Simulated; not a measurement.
## Single-point calculation, with input and output: La$_{2}$PI$_{2}$

The run: single-point calculation of La$_{2}$PI$_{2}$ (P-3m1, 5 atoms in the cell). Method and program: DFT PBEsol, scalar-relativistic, plane waves, PAW, no spin polarisation.

The structure derives from a Materials Project entry. Figures and captions count atoms from 1; the log counts them from 0 in places.

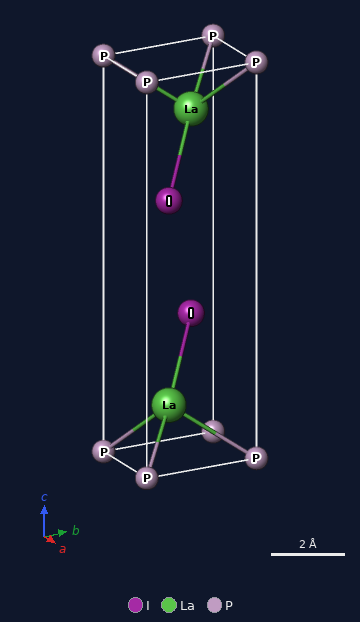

Figure 1. The input geometry (ball-and-stick view of the cell of the calculation, seen slightly off an axis). An atom can appear more than once, as a periodic image.

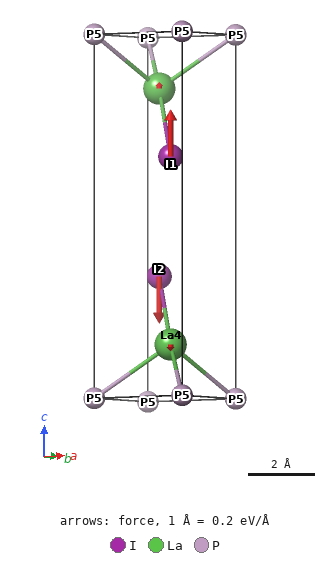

Figure 2. Forces on the atoms as red arrows (ball-and-stick view of the cell of the calculation, seen at an oblique angle; atoms are numbered from 1 in the order of the input). The largest act on I1, I2 (0.29 eV/Å). The geometry is not a stationary point of this energy.

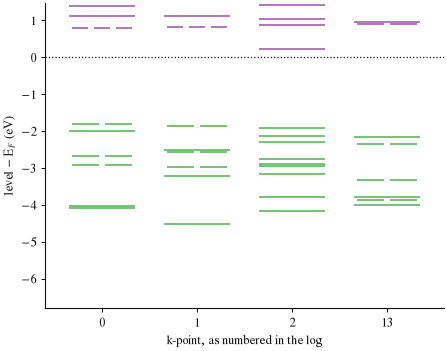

Figure 3. Kohn–Sham levels near the Fermi level (dotted) at the few k-points that the log prints; levels within 0.02 eV of each other stand side by side. The system is metallic on the full mesh.

The input and output of the run follow.

Input
```yaml
crystal:
  lattice:
    - [4.35500531, 0.0, 0.0]
    - [-2.17750265, 3.77154523, 0.0]
    - [0.0, 0.0, 11.10861679]
  atoms:
    - { symbol: I, position: [0.6666666667, 0.3333333333, 0.66165013] }
    - { symbol: I, position: [0.3333333333, 0.6666666667, 0.33834987] }
    - { symbol: La, position: [0.3333333333, 0.6666666667, 0.85458902] }
    - { symbol: La, position: [0.6666666667, 0.3333333333, 0.14541098] }
    - { symbol: P, position: [0.0, 0.0, 0.0] }
basis:
  ecutwfc: 420
kpoints:
  mp_grid: { grid: [6, 6, 2] }
hamiltonian:
  xc: pbesol
scf:
  occupations: { method: gaussian, width: 0.1 }
output:
  forces: true
  stress: true
  eigenvalues: true
```

Launch command:
```bash
dft run input.yaml --threads 8 --pin off --max-ram 14336MiB --backend cpu --events-out ev --progress --plain --runs-dir out
```

What the program printed
```
Engine: dft, aarch64-unknown-linux-gnu
Pseudopotentials: kind: paw
Pseudopotential: I, paw, valence charge 17, recommended cutoff 420 eV (normal), I.paw
Pseudopotential: La, paw, valence charge 11, recommended cutoff 420 eV (normal), La.paw
Pseudopotential: P, paw, valence charge 5, recommended cutoff 420 eV (normal), P.paw
Functional definition: PBEsol
  exchange = pbesol_x
  correlation = pbesol_c
Crystal: 5 atoms, lattice volume = 182.460 Å³
Basis set: ecut = 420 eV, 3583 PW (Γ), exchange–correlation on 60×60×150 points (8 copies of the dense FFT grid, shifted against one another)
Bands: 37, of which v1, the nominal top of the filled ones, is band 31 counted from 1 (30 counted from 0)
Symmetry: 12 space group operations
Space group: P-3m1 (ITA 164), of the structure as read, at distance tolerance 5.7e-5 Å
k-points: 14 of 72
Non-local potential: I, projectors of the file, l = 0: 2, l = 1: 2, l = 2: 2, l = 3: 2
Non-local potential: La, projectors of the file, l = 0: 3, l = 1: 2, l = 2: 2, l = 3: 3
Non-local potential: P, projectors of the file, l = 0: 2, l = 1: 2, l = 2: 2
PAW form: soft (Blöchl's): semilocal exchange-correlation on the pseudo side does not see the compensation charge
PAW frozen core: I, regenerated for the run's functional, and the local potential with it (the file was generated under x = pbe(κ = 0.804, μ = 0.2195149727645171), c = pbe(β = 0.06672455060314922))
PAW frozen core: La, regenerated for the run's functional, and the local potential with it (the file was generated under x = pbe(κ = 0.804, μ = 0.2195149727645171), c = pbe(β = 0.06672455060314922))
PAW frozen core: P, regenerated for the run's functional, and the local potential with it (the file was generated under x = pbe(κ = 0.804, μ = 0.2195149727645171), c = pbe(β = 0.06672455060314922))
PAW one-centre angular grid: I, 590 points (default); XC on 64 Gauss nodes
PAW one-centre angular grid: La, 590 points (default); XC on 64 Gauss nodes
PAW one-centre angular grid: P, 110 points (default); XC on 64 Gauss nodes
Initial density: superposition of atomic densities (neutral atoms: chi_scale 0, normalization atom), corrected by the library's trained network
Initial wavefunctions: pseudopotential atomic-orbital guess
Functional: x = pbesol(κ = 0.804, μ = 0.12345679012345678), c = pbesol(β = 0.046)
SCF iter   1: F=—  HF=-27935.102232 eV  |F-HF|=—  |Δ(HF+E_count)|=         —  Δρ=3.12e-3  dr2=3.62e-2  ethr=1.77e-3  ⟨swp⟩=7.0  Hψ=2127  notcnv=0
preconditioner: auto → LDOS  [insulator: Δε(μ)=0.143 eV  Ē_g=10.093 eV  σ=0.100 eV  W_gap=0.60  n_scr=38 (ndim 8)  ℏωp=16.7 eV  f_vac=0.062  D(μ)=3.27/eV (n_scr^D=24)  ε∞_Penn≈3.7  β→1.0]
SCF iter   2: F=—  HF=-27935.091341 eV  |F-HF|=—  |Δ(HF+E_count)|=   1.09e-2  Δρ=1.72e-3  dr2=8.89e-3  ethr=5.94e-5  ⟨swp⟩=2.9  Hψ=1015  notcnv=0  defer=8
SCF iter   3: F=—  HF=-27935.089188 eV  |F-HF|=—  |Δ(HF+E_count)|=   2.15e-3  Δρ=4.45e-4  dr2=8.85e-4  ethr=1.46e-5  ⟨swp⟩=2.9  Hψ=967  notcnv=0  defer=5
automatic band count: iteration 3 solves 36 bands in place of 37: the levels show a gap, and the empty bands left out lie too high to hold charge; the band table lists the bands solved (type scf.n_extra_bands for more)
SCF iter   4: F=—  HF=-27935.089067 eV  |F-HF|=—  |Δ(HF+E_count)|=   1.20e-4  Δρ=1.70e-4  dr2=8.48e-5  ethr=1.45e-6  ⟨swp⟩=2.2  Hψ=938  notcnv=0  defer=5
SCF iter   5: F=—  HF=-27935.089099 eV  |F-HF|=—  |Δ(HF+E_count)|=   3.17e-5  Δρ=4.43e-5  dr2=4.67e-6  ethr=1.39e-7  ⟨swp⟩=2.1  Hψ=923  notcnv=0  defer=4
SCF iter   6: F=—  HF=-27935.089100 eV  |F-HF|=—  |Δ(HF+E_count)|=   9.63e-7  Δρ=1.34e-5  dr2=3.47e-7  ethr=7.65e-9  ⟨swp⟩=3.2  Hψ=1059  notcnv=0  defer=4
SCF iter   7: F=-27935.089100 eV  HF=-27935.089100 eV  |F-HF|=3.47e-8  |Δ(HF+E_count)|=   1.58e-7  Δρ=3.25e-6  dr2=5.80e-8  ethr=1.64e-10  ⟨swp⟩=15.3  Hψ=2650  notcnv=0
SCF 1 converged in 7 iterations: F = -27935.089100 eV  dr2 = 5.80e-8
  greatest PAW one-centre occupation: 0.999 electrons in one spin orbital (limit 2), on the I atom at site 1 (counted from 0), in its partial waves of l = 2
SCF converged after 7 iterations
Free energy (F): -27935.089100 eV
Harris-Foulkes:  -27935.089100 eV  (|F-HF|=3.47e-8)
Internal energy: -27935.073054 eV  (E = F + TS)
E sigma→0 (E₀):  -27935.081077 eV
Entropy (-TS):   -0.016046 eV (-3.209 meV/atom)
Fermi energy:    8.042456 eV
--- Per-component energies (eV) ---
  E_band       = -879.522547
  E_kinetic    = 829.062868
  E_local      = -5047.663795  (includes V_loc(G=0)·N_el)
  E_nonlocal   = 51.633288
  E_hartree    = 2435.753436
  E_xc         = -590.777127
  E_vxc        = -610.328429  (∫ρ·V_xc dr)
  E_paw        = -20685.980881  (= ΣΔE_a)
  E_vpaw       = -973.735349  (= ΣTr[D̂ρ^β])
  E_aug_tail   = 0.000004  (compensation charges beyond the density's cutoff)
  E_ewald      = -4928.310246
  E_core_change = 1.209399  (= ΣΔE_core)
  E_smearing   = -0.016046  (= −TS)
  E_closure    = -0.000000  (closes the sum)
  Σ components = -27935.089100   (vs F -27935.089100, Δ=0.00e0)
--- Forces (eV/Å), atoms counted from 1 ---
  atom   1  I     -0.00000000     0.00000000     0.28996018
  atom   2  I      0.00000000    -0.00000000    -0.28996018
  atom   3  La    -0.00000000     0.00000000     0.04143859
  atom   4  La     0.00000000     0.00000000    -0.04143859
  atom   5  P      0.00000000     0.00000000     0.00000000
  max |Σ_I F_I| component: 2.08e-17 eV/Å
--- Stress (GPa, compression-positive) ---
       -2.245872       0.000000       0.000000
        0.000000      -2.245872      -0.000000
        0.000000      -0.000000      -2.146063
  P = ⅓ Tr σ = -2.2126 GPa (-22.126 kbar)
--- Band table (eV; the first three rows and the last of 14) ---
  k-point 0: bands = ["-37.4951", "-37.4951", "-37.4950", "-37.4950", "-37.4941", "-37.4941", "-37.4850", "-37.4850", "-37.4849", "-37.4849", "-24.9589", "-24.9217", "-9.0258", "-8.6322", "-8.5341", "-8.5341", "-8.4885", "-8.4885", "-5.3276", "-5.1178", "-1.3631", "3.9542", "4.0055", "5.1289", "5.1289", "5.3798", "5.3798", "6.0471", "6.2343", "6.2343", "8.8473", "8.8473", "8.8475", "9.1600", "9.4445", "9.6621"]
  k-point 1: bands = ["-37.4951", "-37.4951", "-37.4950", "-37.4950", "-37.4941", "-37.4941", "-37.4850", "-37.4850", "-37.4849", "-37.4849", "-24.9589", "-24.9217", "-9.0238", "-8.6352", "-8.5341", "-8.5341", "-8.4885", "-8.4885", "-5.2688", "-5.1787", "-1.3553", "3.5145", "4.8335", "5.0799", "5.0799", "5.4682", "5.4682", "5.5195", "6.1856", "6.1856", "8.8548", "8.8548", "8.8567", "9.1627", "9.5538", "9.6559"]
  k-point 2: bands = ["-37.4951", "-37.4951", "-37.4950", "-37.4950", "-37.4941", "-37.4940", "-37.4850", "-37.4849", "-37.4849", "-37.4848", "-24.9507", "-24.9179", "-8.9731", "-8.7128", "-8.6037", "-8.5664", "-8.5410", "-8.4974", "-5.2463", "-5.0842", "-1.3171", "3.8707", "4.2593", "4.8814", "5.0837", "5.1584", "5.2839", "5.7468", "5.9210", "6.1210", "8.2791", "8.9240", "9.0847", "9.4516", "9.5455", "9.5658"]
  k-point 13: bands = ["-37.4952", "-37.4951", "-37.4951", "-37.4950", "-37.4939", "-37.4939", "-37.4847", "-37.4847", "-37.4847", "-37.4847", "-24.9131", "-24.9131", "-8.9087", "-8.8620", "-8.8620", "-8.6886", "-8.5893", "-8.5893", "-4.9954", "-4.9954", "-1.1620", "4.0333", "4.1702", "4.1702", "4.2604", "4.7157", "4.7157", "5.6835", "5.6835", "5.8937", "8.9420", "8.9420", "9.0102", "9.5607", "9.5607", "9.6085"]
```

Key numbers

```csv
quantity,value
outcome,converged
space group (tolerance 0.01 Å),P-3m1 (164)
electrons treated,61
free energy,−27935.0891 eV
Fermi energy,8.042 eV
gap on the k-point mesh,none (metallic)
pressure,−2.21 GPa
largest force (length of the vector),0.290 eV/Å
hardware,"8 threads of Arm Neoverse V1, 24 GiB of memory available, shared host"
wall time,1.3 s (CPU time 8.4 s)
peak memory,0.73 GiB
```

Notes

The cell holds an odd number of electrons but the run has no spin polarisation, so a band is left half filled.
